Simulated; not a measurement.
# Relaxation around an S vacancy in SbIrS

An S vacancy in SbIrS, a crystal with space group Pca2₁: neutral, in a supercell of 23 atoms whose total spin moment was set to 2 μB. The atoms were relaxed with PBEsol.

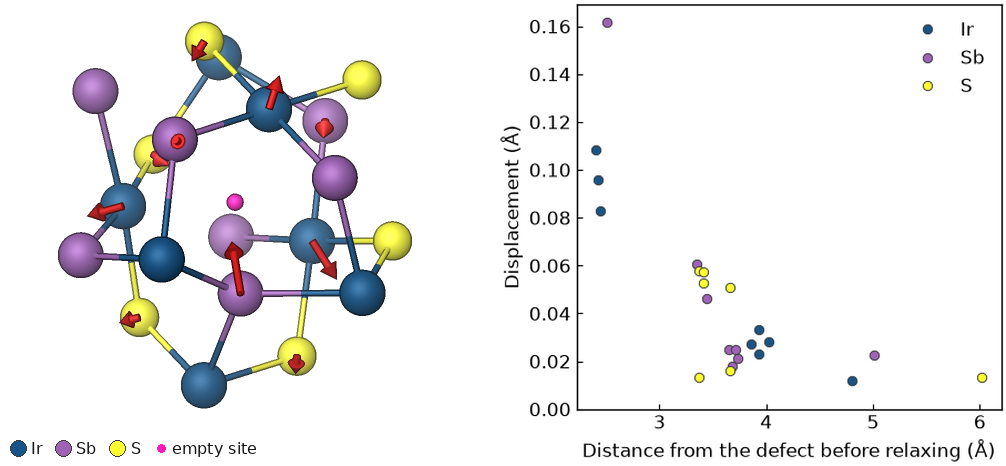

Left: the surroundings of the defect before relaxing, with arrows 9 times as long as the displacements. Right: how far each atom moves.

The nearest neighbours of the empty site are three Ir and one Sb. Some of them move toward it and others away: Ir from 2.40–2.44 Å to 2.48–2.52 Å; Sb from 2.51 Å to 2.34 Å. The largest displacement is 0.16 Å; beyond 4.3 Å, half the shortest distance between a defect and its periodic image, no atom moves by more than 0.03 Å.

Cost of the run (relaxation of atoms, PBEsol, spin-polarised, Sb8Ir8S7, 23 atoms, k-mesh 1×1×1, cutoff 420 eV): 32 s of wall time on 4 threads of Arm Neoverse V2, shared host.
